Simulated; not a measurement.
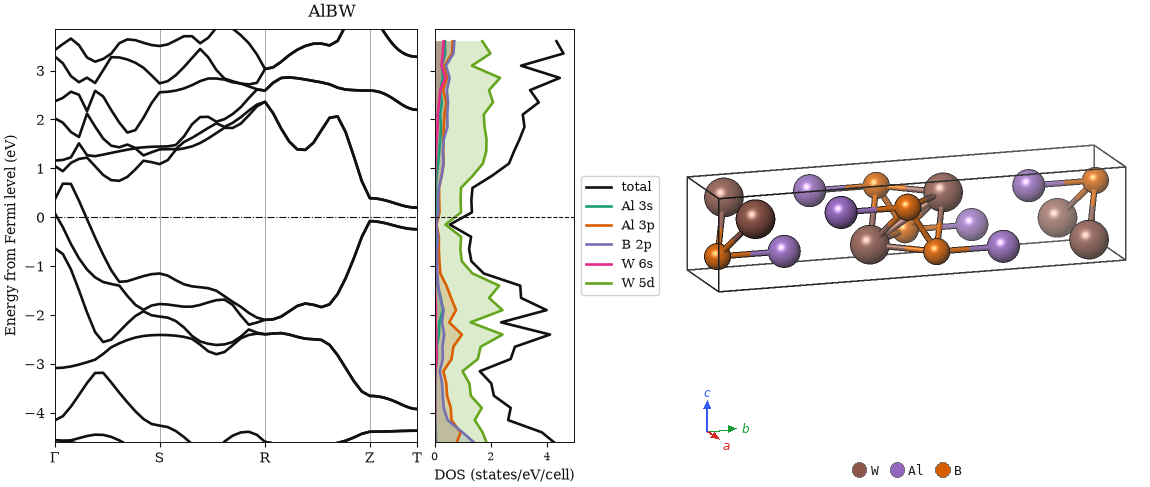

Band structure and density of states, beside the structure. Energies are counted from the Fermi level. The partial curves are projected on Löwdin-orthogonalised atomic shells.

Calculation on AlBW, space group Cmcm, 6 atoms in the cell, a database entry, rescaled.

Computed with an electronic-structure code: DFT with PBE, PAW plane waves, no spin polarisation, 10×5×11 k mesh, 420 eV cutoff, Fermi-Dirac smearing of 0.15 eV.

### Does this material conduct, going by its bands?

A metal: bands cross the Fermi level along this path.

### What is the density of states at the Fermi level?

The density of states at the Fermi level is about 0.94 per eV and cell (mean within 0.25 eV), or 0.16 per atom.

### Which levels at Z lie nearest to the Fermi level?

At Z the nearest levels lie 0.08 eV below and 0.39 eV above the Fermi level.

### What carries the states at the Fermi level?

By projected weight, the states within 0.3 eV of the Fermi level are W 5d (70 %) and Al 3p (15 %).

The cell is at 7 GPa in this functional. Spin-orbit coupling is left out, which matters for W.

Time and hardware: the run behind this (6 atoms in its input) took 98 s of wall time on one thread (processor not recorded). The program was a development build.
